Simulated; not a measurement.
# TiO2: band edges, effective masses and transport, part 2 of 3

How do electrons and holes move in TiO2? Find the band edges, their curvature and the transport coefficients against doping.

DFT PBEsol, scalar-relativistic, plane waves, PAW; PAW set soft_1.

So far, gap on the ground-state mesh (eV): step 2 (a first look on a coarse mesh) 2.24.

**3. Relaxing the structure**

Gaps and masses hang on the geometry, which is therefore relaxed at this level first.

Contents of input.yaml:

```yaml
crystal:
  lattice:
    - [2.9682645463, 0.0, 0.0]
    - [0.0002080834, 4.7076067549, 0.0]
    - [1.4835696211, 0.242353462, 7.0834647979]
  atoms:
    - { symbol: Ti, position: [0.66170814, 0.52047436, 0.68449636] }
    - { symbol: Ti, position: [0.34464021, 0.48025965, 0.31695987] }
    - { symbol: Ti, position: [0.00337187, 0.00038881, 0.00070319] }
    - { symbol: O, position: [0.56802567, 0.81530006, 0.87282718] }
    - { symbol: O, position: [0.22940715, 0.70300728, 0.54951473] }
    - { symbol: O, position: [0.90649721, 0.69183699, 0.19517157] }
    - { symbol: O, position: [0.10123624, 0.30895342, 0.80624322] }
    - { symbol: O, position: [0.77792634, 0.29772875, 0.45187807] }
    - { symbol: O, position: [0.44003816, 0.18543769, 0.1285388] }
kpoints:
  mp_grid: { grid: [8, 6, 8] }
hamiltonian:
  xc: pbesol
  pseudopotentials: { kind: paw, paw: { folder: soft_1 }, xc_functional: pbe }
scf:
  occupations: { method: gaussian, width: 0.02 }
output:
  forces: true
  stress: true
  eigenvalues: true
  write_density: true
  write_potential: true
  elf: true
  volumetric_format: npy
basis:
  ecutwfc: 600.0
relax:
  adjacent_minimum: "off"
  f_tol: 0.005
  max_steps: 80
  cell: { stress_tol: 0.05 }
```

On the command line:

```console
$ dft run input.yaml --threads 4 --pin off --max-ram 16384MiB --backend cpu --events-out ev --progress --plain --runs-dir out
```

Numbers of over 12 decimals in the logs are rounded to 6 here.

Log:

```text
[...]
Crystal: 9 atoms, lattice volume = 98.980 Å³
Basis set: ecut = 600 eV, 3291 PW (Γ), exchange–correlation on 48×80×120 points (8 copies of the dense FFT grid, shifted against one another)
Bands: 45, of which v1, the nominal top of the filled ones, is band 36 counted from 1 (35 counted from 0)
Symmetry: 1 space group operations
[...]
k-points: 196 of 384 (time reversal used)
[...]
SCF iter   1: F=—  HF=-10799.713098 eV  |F-HF|=—  |Δ(HF+E_count)|=         —  Δρ=5.24e-2  dr2=3.10e0  ethr=3.10e-3  ⟨swp⟩=5.5  Hψ=31265  notcnv=0
[...]
SCF iter  10: F=-10799.214383 eV  HF=-10799.214383 eV  |F-HF|=1.92e-9  |Δ(HF+E_count)|=   2.13e-8  Δρ=3.66e-6  dr2=1.15e-8  ethr=1.39e-10  ⟨swp⟩=8.7  Hψ=53334  notcnv=0
SCF 1 converged in 10 iterations: F = -10799.214383 eV  dr2 = 1.15e-8
[...]
relax step   1: F+E_penalty+E_count = -10799.21438321 eV  Δ(F+E_penalty+E_count) = +0.000e0 eV  max|allowed force component| = 1.797e-1 eV/Å  Δτ_max = 0.0000 Å  P = -2.802 GPa  Ω = 98.980 Å³  (10 SCF iters, dr2 threshold 1.00e-7 eV, accepted)
Crystal: 9 atoms, lattice volume = 98.135 Å³
Basis set: ecut = 600 eV, 3259 PW (Γ), exchange–correlation on 48×80×120 points (8 copies of the dense FFT grid, shifted against one another)
[...]
iter 1 solved again at ethr=2.19e-6 eV; its pass at ethr=3.10e-3 eV (dr2=1.58e-3 eV) is discarded
[...]
SCF iter   7: F=-10799.226871 eV  HF=-10799.226871 eV  |F-HF|=6.33e-8  |Δ(HF+E_count)|=   1.02e-6  Δρ=1.18e-5  dr2=1.89e-7  ethr=1.25e-9  ⟨swp⟩=10.0  Hψ=61502  notcnv=0
SCF 2 converged in 7 iterations: F = -10799.226871 eV  dr2 = 1.89e-7
  Residual-converged pass: ⟨swp⟩=1.0  Hψ=9608  notcnv=0  max |occ|·‖R‖ = 7.0e-9 eV (tolerance 1.0e-8 eV)  dr2=1.89e-7  dr2_onsite=7.38e-9  max |Δocc| = 0.0e0
relax step   2: F+E_penalty+E_count = -10799.22687088 eV  Δ(F+E_penalty+E_count) = -1.249e-2 eV  max|allowed force component| = 1.244e-1 eV/Å  Δτ_max = 0.0067 Å  P = -0.817 GPa  Ω = 98.135 Å³  energy of the carried Pulay correction = +9.959e-5 eV  (7 SCF iters, dr2 threshold 9.00e-7 eV, accepted)
Crystal: 9 atoms, lattice volume = 97.880 Å³
Basis set: ecut = 600 eV, 3247 PW (Γ), exchange–correlation on 48×80×120 points (8 copies of the dense FFT grid, shifted against one another)
[...]
SCF iter   6: F=-10799.228580 eV  HF=-10799.228580 eV  |F-HF|=1.27e-7  |Δ(HF+E_count)|=   1.55e-7  Δρ=1.93e-5  dr2=3.83e-7  ethr=1.25e-9  ⟨swp⟩=10.0  Hψ=70135  notcnv=0
SCF 3 converged in 6 iterations: F = -10799.228580 eV  dr2 = 3.83e-7
[...]
relax step   3: F+E_penalty+E_count = -10799.22857964 eV  Δ(F+E_penalty+E_count) = -1.709e-3 eV  max|allowed force component| = 4.139e-2 eV/Å  Δτ_max = 0.0060 Å  P = +0.079 GPa  Ω = 97.880 Å³  energy of the carried Pulay correction = +1.298e-4 eV  (6 SCF iters, dr2 threshold 9.00e-7 eV, accepted)
[...]
relax step   4: F+E_penalty+E_count = -10799.22864936 eV  Δ(F+E_penalty+E_count) = -6.971e-5 eV  max|allowed force component| = 5.010e-2 eV/Å  Δτ_max = 0.0140 Å  P = +0.007 GPa  Ω = 97.948 Å³  energy of the carried Pulay correction = +1.217e-4 eV  (7 SCF iters, dr2 threshold 1.07e-7 eV, accepted)
[...]
relax step   5: F+E_penalty+E_count = -10799.22937196 eV  Δ(F+E_penalty+E_count) = -7.226e-4 eV  max|allowed force component| = 2.294e-2 eV/Å  Δτ_max = 0.0063 Å  P = +0.012 GPa  Ω = 97.986 Å³  energy of the carried Pulay correction = +1.172e-4 eV  (5 SCF iters, dr2 threshold 7.95e-7 eV, accepted)
[...]
relax step   6: F+E_penalty+E_count = -10799.22949827 eV  Δ(F+E_penalty+E_count) = -1.263e-4 eV  max|allowed force component| = 1.021e-2 eV/Å  Δτ_max = 0.0075 Å  P = +0.002 GPa  Ω = 97.975 Å³  energy of the carried Pulay correction = +1.185e-4 eV  (7 SCF iters, dr2 threshold 3.29e-8 eV, accepted)
[...]
relax step   7: F+E_penalty+E_count = -10799.22952845 eV  Δ(F+E_penalty+E_count) = -3.018e-5 eV  max|allowed force component| = 1.099e-3 eV/Å  Δτ_max = 0.0035 Å  P = +0.003 GPa  Ω = 97.971 Å³  energy of the carried Pulay correction = +1.190e-4 eV  (7 SCF iters, dr2 threshold 6.52e-9 eV, accepted)
[...]
SCF iter   5: F=-10799.229412 eV  HF=-10799.229412 eV  |F-HF|=1.09e-10  |Δ(HF+E_count)|=  6.55e-11  Δρ=2.03e-7  dr2=4.72e-11  ethr=1.00e-12  ⟨swp⟩=5.8  Hψ=36667  notcnv=0
SCF 8 converged in 5 iterations: F = -10799.229412 eV  dr2 = 4.72e-11
relax step   8: F+E_penalty+E_count = -10799.22941211 eV  Δ(F+E_penalty+E_count) = +1.163e-4 eV  max|allowed force component| = 1.104e-3 eV/Å  Δτ_max = 0.0000 Å  P = +0.002 GPa  Ω = 97.971 Å³  stress off target by 8.07e-3 GPa  SCF on the basis re-selected at this cell (its energy is not comparable with the rows above)  (5 SCF iters)
basis re-selected at this cell: Δ(F+E_penalty+E_count) = +1.163e-4 eV, ΔP = -0.001 GPa vs the last step (what re-selecting the basis moved, of the pressure what is left beyond the Pulay correction that the steps carried, after the strain that the cell walked since its last selection, with what the two solves' SCF thresholds leave and, on support functions, any second-order correction that the steps lacked; it is no m [...]
SCF converged after 5 iterations
Free energy (F): -10799.229412 eV
[...]
Internal energy: -10799.229412 eV  (E = F + TS)
E sigma→0 (E₀):  -10799.229412 eV
Fermi energy:    9.019554 eV
[...]
--- Forces (eV/Å), atoms counted from 1 ---
  atom   1  Ti     0.00007849    -0.00008868     0.00100038
  atom   2  Ti     0.00005652     0.00006412    -0.00102350
  atom   3  Ti     0.00024421     0.00000329    -0.00000711
  atom   4  O     -0.00009769    -0.00014603    -0.00016247
  atom   5  O     -0.00002918    -0.00012944     0.00060871
  atom   6  O     -0.00007521     0.00109211     0.00066161
  atom   7  O     -0.00004502    -0.00110367    -0.00064526
  atom   8  O     -0.00004373     0.00014155    -0.00060797
  atom   9  O     -0.00008870     0.00016667     0.00017574
  max |Σ_I F_I| component: 3.20e-7 eV/Å
--- Stress (GPa, compression-positive) ---
        0.001306      -0.000170       0.000222
       -0.000170       0.005498       0.004391
        0.000222       0.004391       0.000560
  P = ⅓ Tr σ = 0.0025 GPa (0.025 kbar)
--- Band table (eV; the first three rows and the last of 196) ---
  k-point 0: bands = [... 32 lower, 7.4600, 7.5116, 7.6082, 7.8164, 10.1643, 10.5896, 10.7029, 10.8277, ... 5 higher]
  k-point 1: bands = [... 32 lower, 7.4060, 7.4117, 7.5212, 7.8592, 10.1942, 10.6368, 10.6996, 10.7769, ... 5 higher]
  k-point 2: bands = [... 32 lower, 7.2447, 7.2814, 7.3741, 7.8747, 10.2599, 10.6672, 10.6975, 10.7611, ... 5 higher]
  k-point 195: bands = [... 32 lower, 6.5623, 7.1152, 7.2079, 7.2963, 10.3119, 10.4789, 10.9258, 11.3634, ... 5 higher]
--- Relaxed structure (7 steps of the walk, 7 accepted, 1 SCFs on fresh bases) ---
  F+E_penalty+E_count = -10799.22941211 eV   max|allowed force component| = 1.104e-3 eV/Å   (the final SCF, on the basis selected at the relaxed cell)
  cell:  # Å, volume = 97.9709 Å³
    - [2.948211, -6.0752348736350484e-5, 0.000116954]
    - [0.000110326, 4.709233, -0.027320]
    - [1.473821, 0.201299, 7.055373]
  atoms:
    - { symbol: Ti, position: [0.661984, 0.514432, 0.684042] }
    - { symbol: Ti, position: [0.345326, 0.486321, 0.317366] }
    - { symbol: Ti, position: [0.00349782, 0.000376252, 0.000703994] }
    - { symbol: O, position: [0.567205, 0.812599, 0.873633] }
    - { symbol: O, position: [0.228028, 0.701214, 0.551993] }
    - { symbol: O, position: [0.905497, 0.696559, 0.197068] }
    - { symbol: O, position: [0.101861, 0.304194, 0.804339] }
    - { symbol: O, position: [0.779320, 0.299539, 0.449414] }
    - { symbol: O, position: [0.440134, 0.188153, 0.127774] }
```

It took 4.8 min on 4 threads of Arm Neoverse V2, shared host; peak memory 1.3 GiB; 19 min of CPU time.

Relaxation path:

```tsv
step	energy less that of the first step (eV)	largest force component (eV/Å)	pressure (GPa)	volume (Å³)
1	0.0000	0.1797	-2.80	98.98
2	-0.0125	0.1244	-0.82	98.13
3	-0.0142	0.0414	0.08	97.88
4	-0.0143	0.0501	0.01	97.95
5	-0.0150	0.0229	0.01	97.99
6	-0.0151	0.0102	0.00	97.97
7	-0.0151	0.0011	0.00	97.97
8*	-0.0150	0.0011	0.00	97.97
```

Relaxation steps marked * repeat the geometry before them on a plane-wave basis chosen anew for their cell, so energy and pressure can jump there.

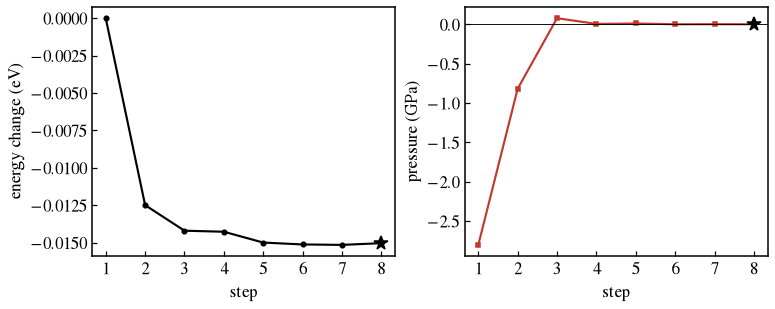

Energy and pressure along the relaxation. Stars mark steps on a basis chosen anew.

```tsv
cell as run	before	after	change
a (Å)	2.968	2.948	-0.7 %
b (Å)	4.708	4.709	+0.0 %
c (Å)	7.241	7.210	-0.4 %
α (°)	88.08	88.73	+0.7 %
β (°)	78.18	78.20	+0.0 %
volume (Å³/atom)	11.00	10.89	-1.0 %
```

The atoms that moved most (Å, as changes of fractional coordinates times the final cell):

```tsv
atom	dx	dy	dz	length
Ti2	0.003	0.029	0.003	0.029
Ti1	0.000	-0.029	-0.003	0.029
O7	-0.001	-0.023	-0.013	0.026
O6	0.000	0.023	0.013	0.026
O5	0.000	-0.008	0.018	0.019
O8	0.000	0.008	-0.017	0.019
O4	-0.001	-0.013	0.006	0.014
O9	-0.001	0.013	-0.005	0.014
```

Final coordinates:

```cif
data_structure
_symmetry_space_group_name_H-M 'P 1'
_symmetry_Int_Tables_number 1
_cell_length_a 2.9482
_cell_length_b 4.7093
_cell_length_c 7.2105
_cell_angle_alpha 88.725
_cell_angle_beta 78.203
_cell_angle_gamma 90.000
_cell_volume 97.97
loop_
_atom_site_label
_atom_site_type_symbol
_atom_site_fract_x
_atom_site_fract_y
_atom_site_fract_z
_atom_site_occupancy
Ti1 Ti 0.66198 0.51443 0.68404 1
Ti2 Ti 0.34533 0.48632 0.31737 1
Ti3 Ti 0.00350 0.00038 0.00070 1
O4 O 0.56720 0.81260 0.87363 1
O5 O 0.22803 0.70121 0.55199 1
O6 O 0.90550 0.69656 0.19707 1
O7 O 0.10186 0.30419 0.80434 1
O8 O 0.77932 0.29954 0.44941 1
O9 O 0.44013 0.18815 0.12777 1
```

This step gave:

| Quantity | Value |
| --- | --- |
| free energy | -10799.2294 eV |
| pressure | 0.002455 GPa |
| energy per atom | -1199.9144 eV |
| volume per atom | 10.89 Å³/atom |
| VBM k | 0, 0, 0.25 |
| gap on the ground-state mesh | 2.290 eV |
| direct gap on the ground-state mesh | 2.335 eV |

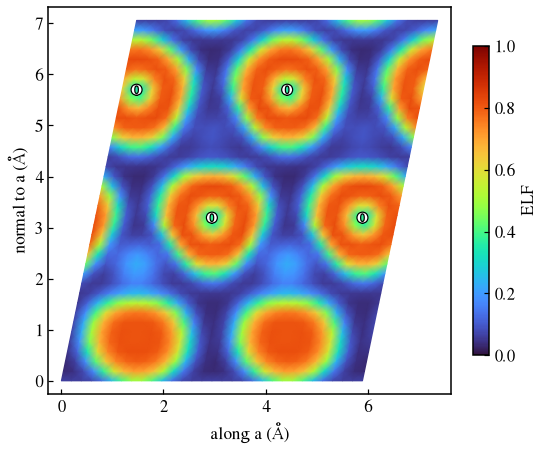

ELF in the ac plane at fractional y = 0.300, with atoms of O within 0.2 Å of it. It is the smooth field of the valence electrons, not physical close to the nuclei.

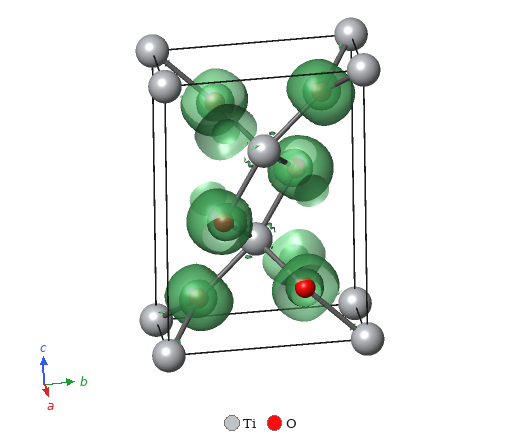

Surface of ELF = 0.77. Bonds to atoms that aren't drawn are left out.

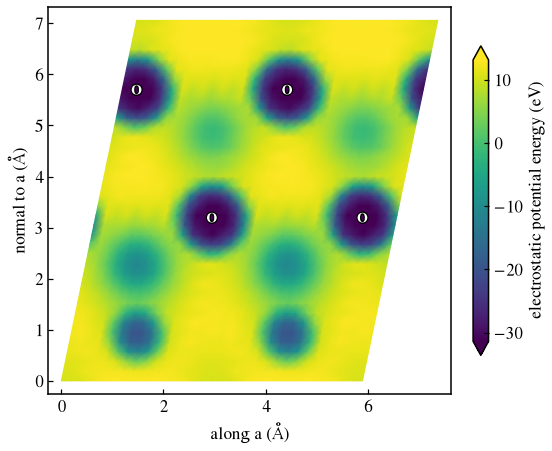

Electrostatic potential energy in the ac plane at fractional y = 0.300, with atoms of O within 0.2 Å of it. With pseudopotentials it is smooth inside the atoms' cores, unlike the true potential.

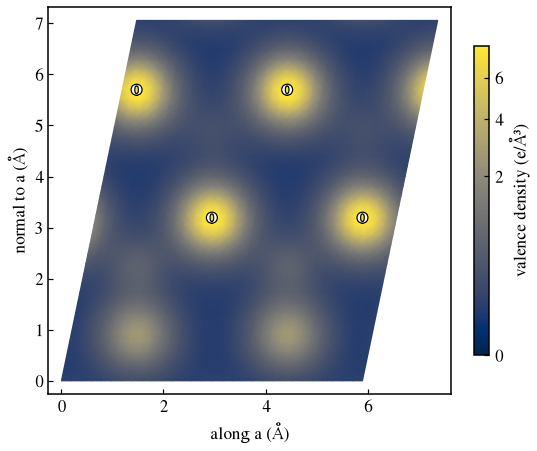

Valence density in the ac plane at fractional y = 0.300, with atoms of O within 0.2 Å of it. It is the smooth field of the valence electrons, not physical close to the nuclei. The colour scale is stretched toward low values.

**4. Tighter thresholds**

The runs that follow take small differences, which need a base closer to rest than an ordinary relaxation gives.

Contents of input.yaml:

```yaml
crystal:
  lattice:
    - [2.9482112953, -6.07523e-05, 0.0001169537]
    - [0.0001103256, 4.7092333214, -0.0273201354]
    - [1.4738209347, 0.2012986277, 7.0553733323]
  atoms:
    - { symbol: Ti, position: [0.6619835489, 0.5144316687, 0.6840423275] }
    - { symbol: Ti, position: [0.3453256224, 0.4863214732, 0.3173658685] }
    - { symbol: Ti, position: [0.0034978234, 0.0003762521, 0.0007039941] }
    - { symbol: O, position: [0.5672047511, 0.8125992076, 0.8736329136] }
    - { symbol: O, position: [0.2280275242, 0.7012135654, 0.5519928497] }
    - { symbol: O, position: [0.9054974993, 0.6965590964, 0.1970677866] }
    - { symbol: O, position: [0.1018610909, 0.304193605, 0.8043390583] }
    - { symbol: O, position: [0.7793195017, 0.2995391688, 0.4494141679] }
    - { symbol: O, position: [0.4401336281, 0.1881529729, 0.1277740237] }
kpoints:
  mp_grid: { grid: [8, 6, 8] }
hamiltonian:
  xc: pbesol
  pseudopotentials: { kind: paw, paw: { folder: soft_1 }, xc_functional: pbe }
scf:
  occupations: { method: fixed }
output:
  forces: true
  stress: true
  eigenvalues: true
basis:
  ecutwfc: 600.0
relax:
  adjacent_minimum: "off"
  f_tol: 0.001
  max_steps: 60
  cell: { stress_tol: 0.01 }
```

Log:

```text
[...]
- { symbol: Ti, position: [0.345327, 0.486343, 0.317358] }
    - { symbol: Ti, position: [0.0034997, 0.000376334, 0.000703666] }
    - { symbol: O, position: [0.567202, 0.812581, 0.873640] }
    - { symbol: O, position: [0.228021, 0.701194, 0.552007] }
    - { symbol: O, position: [0.905488, 0.696602, 0.197084] }
    - { symbol: O, position: [0.101869, 0.304150, 0.804323] }
    - { symbol: O, position: [0.779325, 0.299559, 0.449400] }
    - { symbol: O, position: [0.440138, 0.188172, 0.127767] }
[key lines of the parts left out:]
SCF converged after 6 iterations
Free energy (F): -10799.229413 eV
Fermi energy:    7.874158 eV
P = ⅓ Tr σ = 0.0007 GPa (0.007 kbar)
```

It took 63 s on 4 threads; peak memory 0.9 GiB.

Little changed from the start: no atom moved by 0.005 Å and no cell edge by 0.1 %.

Numbers from this step:

```
pressure : 6.71e-4 GPa
```

**5. Bands over the whole zone**

A mesh of 8×6×8 points at fixed density shows where the extrema lie and feeds the interpolation.

Contents of input.yaml:

```yaml
crystal:
  lattice:
    - [2.9481977401, -6.45597e-05, 0.0001189384]
    - [0.0001042313, 4.7094230264, -0.0273718503]
    - [1.4738186496, 0.2012269036, 7.0552963657]
  atoms:
    - { symbol: Ti, position: [0.6619817146, 0.5144095521, 0.6840493625] }
    - { symbol: Ti, position: [0.3453274116, 0.4863431168, 0.3173579686] }
    - { symbol: Ti, position: [0.0034996985, 0.0003763345, 0.0007036655] }
    - { symbol: O, position: [0.5672015635, 0.8125810858, 0.8736399511] }
    - { symbol: O, position: [0.2280210762, 0.7011938465, 0.5520071829] }
    - { symbol: O, position: [0.9054883545, 0.696602257, 0.1970840396] }
    - { symbol: O, position: [0.1018687286, 0.3041504119, 0.8043232915] }
    - { symbol: O, position: [0.7793245935, 0.2995588225, 0.4494001482] }
    - { symbol: O, position: [0.440137849, 0.1881715831, 0.12776738] }
kpoints:
  mp_grid: { grid: [8, 6, 8] }
  band_path:
    path:
      - [[0.0, 0.0, 0.0], [-0.5218208, 0.0, -0.2609104]]
      - [[-0.4781792, 0.0, -0.7390896], [0.0, 0.0, -0.5], [0.0, 0.0, 0.0], [0.0, -0.5, -0.5], [-0.47966419, -0.5, -0.7398321]]
      - [[-0.52033581, -0.5, -0.2601679], [0.0, -0.5, 0.0], [0.0, 0.0, 0.0]]
      - [[-0.5, -0.5, -0.5], [0.0, 0.0, 0.0], [-0.5, 0.0, -0.5]]
    npoints: 8
hamiltonian:
  xc: pbesol
  pseudopotentials: { kind: paw, paw: { folder: soft_1 }, xc_functional: pbe }
scf:
  occupations: { method: gaussian, width: 0.01 }
  n_extra_bands: 15
output:
  eigenvalues: true
  boltztrap: { nscf_kmesh: [8, 6, 8] }
basis:
  ecutwfc: 600.0
checkpoint:
  read: start.run
  write: ck
  compress: false
  write_wavefunctions: false
  write_every: 100000
```

Log:

```text
Warning: checkpoint.read: basis.xc_grid differs: saved 2, current 1 (points along each axis for each point of the dense box; where the key is left out runs that use forces, runs that use the stress, dielectric runs by a finite field, finite-displacement phonons, runs of phonons.displacement_patterns under a GGA or a meta-GGA, phonons by method: dfpt, dielectric runs by the response, runs on support functions, runs on [...]
[...]
Crystal: 9 atoms, lattice volume = 97.973 Å³
Basis set: ecut = 600 eV, 3243 PW (Γ)
Bands: 51, of which v1, the nominal top of the filled ones, is band 36 counted from 1 (35 counted from 0)
Symmetry: 2 space group operations
[...]
k-points: 114 of 384 (time reversal used)
[...]
SCF iter   2: F=-10799.229444 eV  HF=-10799.229444 eV  |F-HF|=2.35e-9  |Δ(HF+E_count)|=   3.11e-8  Δρ=1.74e-6  dr2=2.68e-9  ethr=1.83e-12  ⟨swp⟩=5.4  Hψ=17158  notcnv=0
SCF 1 converged in 2 iterations: F = -10799.229444 eV  dr2 = 2.68e-9
[...]
NSCF: frozen V_eff on 76 k-points
[...]
SCF converged after 2 iterations
Free energy (F): -10799.229444 eV
[...]
Internal energy: -10799.229444 eV  (E = F + TS)
E sigma→0 (E₀):  -10799.229444 eV
Fermi energy:    9.019001 eV
[...]
--- Band table (eV; the first three rows and the last of 114) ---
  k-point 0: bands = [... 32 lower, 7.4597, 7.5111, 7.6079, 7.8159, 10.1638, 10.5893, 10.7024, 10.8275, ... 11 higher]
  k-point 1: bands = [... 32 lower, 7.4055, 7.4113, 7.5208, 7.8587, 10.1937, 10.6365, 10.6991, 10.7766, ... 11 higher]
  k-point 2: bands = [... 32 lower, 7.2444, 7.2811, 7.3735, 7.8741, 10.2594, 10.6668, 10.6971, 10.7607, ... 11 higher]
  k-point 113: bands = [... 32 lower, 6.5568, 7.1438, 7.1565, 7.3196, 10.3117, 10.4786, 10.9261, 11.3631, ... 11 higher]
```

Wall time 34 s (4 threads); peak memory 0.92 GiB.

Electronic bands along the path, in eV, zero at the Fermi level of the run; v1 is the highest filled band, c1 the lowest empty one:

```tsv
point	v4	v3	v2	v1	c1	c2	c3	c4
Γ	-1.56	-1.51	-1.41	-1.20	1.15	1.57	1.68	1.81
C	-2.68	-2.58	-2.25	-2.13	1.49	1.50	2.12	2.31
jump to C2	-2.68	-2.58	-2.25	-2.13	1.49	1.50	2.12	2.31
Y2	-2.03	-2.02	-1.43	-1.31	1.31	1.53	1.70	1.87
Γ	-1.56	-1.51	-1.41	-1.20	1.15	1.57	1.68	1.81
M2	-2.05	-1.87	-1.83	-1.37	1.21	1.45	1.58	1.75
D	-2.47	-1.90	-1.85	-1.67	1.30	1.44	1.94	2.32
jump to D2	-2.47	-1.90	-1.85	-1.67	1.30	1.44	1.94	2.32
A	-2.24	-2.05	-2.02	-1.92	1.25	1.56	1.66	1.89
Γ	-1.56	-1.51	-1.41	-1.20	1.15	1.57	1.68	1.81
jump to L2	-2.46	-1.90	-1.81	-1.72	1.29	1.46	1.91	2.34
Γ	-1.56	-1.51	-1.41	-1.20	1.15	1.57	1.68	1.81
V2	-2.75	-2.45	-2.35	-2.16	1.45	1.51	2.15	2.32
```

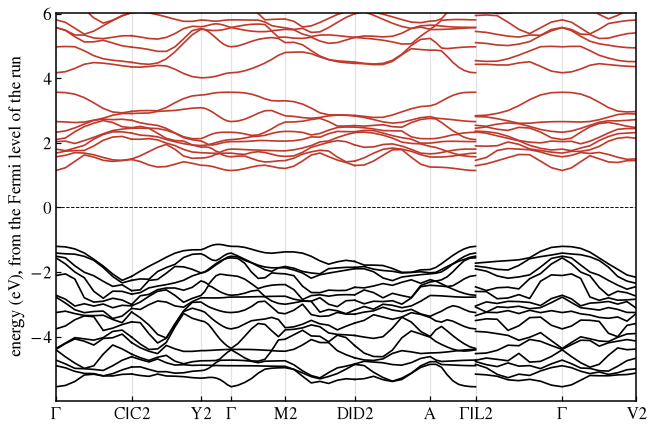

Electronic bands along the path; lines of filled and empty bands in two colours.

On this path the gap is indirect, 2.29 eV, with the valence top between Y2 and Γ and the conduction bottom at Γ. The least direct gap is 2.33 eV.

[end of part 2 of 3]

[Launcher and loader lines and one remark on files are left out of these logs.]

[Logs are printed without paths, hosts, clocks, repeated set-up lines and the standing remarks that a program may print on its own settings, such as how far it seeks lower states.]

[Hosts, paths, dates, database ids (printed as entryN), source tags and the programs' standing remarks are cut or masked in the printed files.]
